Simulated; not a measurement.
# What the image correction does: Cs_i in CsCaF₃

A Cs interstitial, placed in a void with 6 neighbours (Cs_i) in CsCaF₃ (Pm3̄m), in a supercell of 60 atoms, by PBEsol. The same total energies are turned into formation energies twice: with the image charges screened by the host's static dielectric constant, and with no image correction.

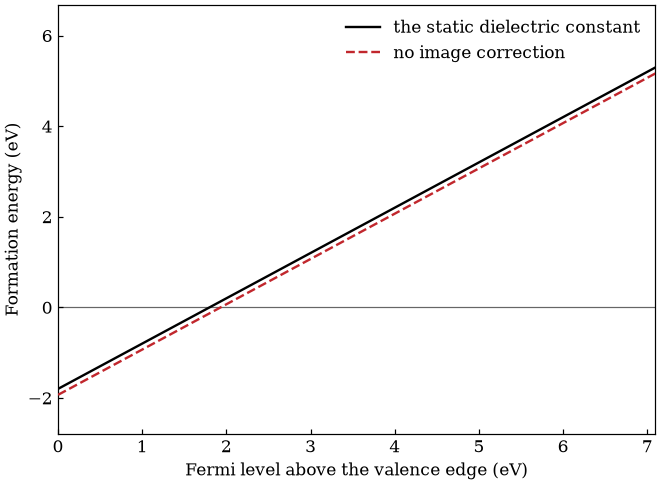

| charge state | static dielectric constant (eV) | no image correction (eV) | difference (eV) |
| --- | --- | --- | --- |
| +1 | −1.80 | −1.93 | −0.13 |
| 0 | 5.87 | 5.87 | 0.00 |
| −1 | 12.87 | 12.74 | −0.13 |

A very large dielectric constant was given, which removes the image correction; the state +1 shifts down by 0.13 eV, while the neutral one stays. Energies are for the Fermi level at the valence edge, with pure elements as references.

Unless a measurement is named, the values are calculated.

Measured cost of this study's runs, whether or not they are used above, all on 4 threads of Arm Neoverse V1, shared host:

| run | level | formula | atoms | charge | k-mesh | cutoff | runs | wall time |
| --- | --- | --- | --- | --- | --- | --- | --- | --- |
| relaxation of atoms | PBEsol | Cs13Ca12F36 | 61 | -1 | 1×1×1 | 420 eV | 1 | 5.9 min |
| relaxation of atoms | PBEsol, spin-polarised | Cs13Ca12F36 | 61 | 0 | 1×1×1 | 420 eV | 1 | 9.8 min |
| relaxation of atoms | PBEsol | Cs13Ca12F36 | 61 | +1 | 1×1×1 | 420 eV | 1 | 8.4 min |
| relaxation of atoms | PBEsol, spin-polarised | Cs13Ca12F36 | 61 | -1 | 1×1×1 | 420 eV | 1 | 21 min |
| SCF | PBEsol | CsCaF3 | 15 | 0 | 1×2×2 | 420 eV | 1 | 3 s |
| SCF and bands | PBEsol | CsCaF3 | 5 | 0 | 6×6×6 | 420 eV | 2 | 2 to 2.1 s each |
| SCF, from a saved state | PBEsol | Cs13Ca12F36 | 61 | -1 | 2×2×2 | 420 eV | 1 | 2.1 min |
| SCF, from a saved state | PBEsol, spin-polarised | Cs13Ca12F36 | 61 | 0 | 2×2×2 | 420 eV | 3 | 5 to 6.3 min each |
| SCF and fields at the nuclei, from a saved state | PBEsol, spin-polarised | Cs13Ca12F36 | 61 | 0 | 2×2×2 | 420 eV | 1 | 4.4 min |
| SCF, from a saved state | PBEsol | Cs13Ca12F36 | 61 | +1 | 2×2×2 | 420 eV | 1 | 1.7 min |
| SCF and fields at the nuclei, from a saved state | PBEsol, spin-polarised | Cs13Ca12F36 | 61 | -1 | 2×2×2 | 420 eV | 1 | 3.9 min |
| SCF | PBEsol | CsCaF3 | 15 | 0 | 2×4×4 | 420 eV | 1 | 4.6 s |
| place-levels (post-processing) | PBEsol | Cs13Ca12F36 | 61 | 0 | – | – | 1 | 0.47 s |
| place-levels (post-processing) (altered settings) | PBEsol | Cs13Ca12F36 | 61 | 0 | – | – | 1 | 0.45 s |

Each time is that of one step. Some steps read the files of earlier runs, which need not all be listed here.
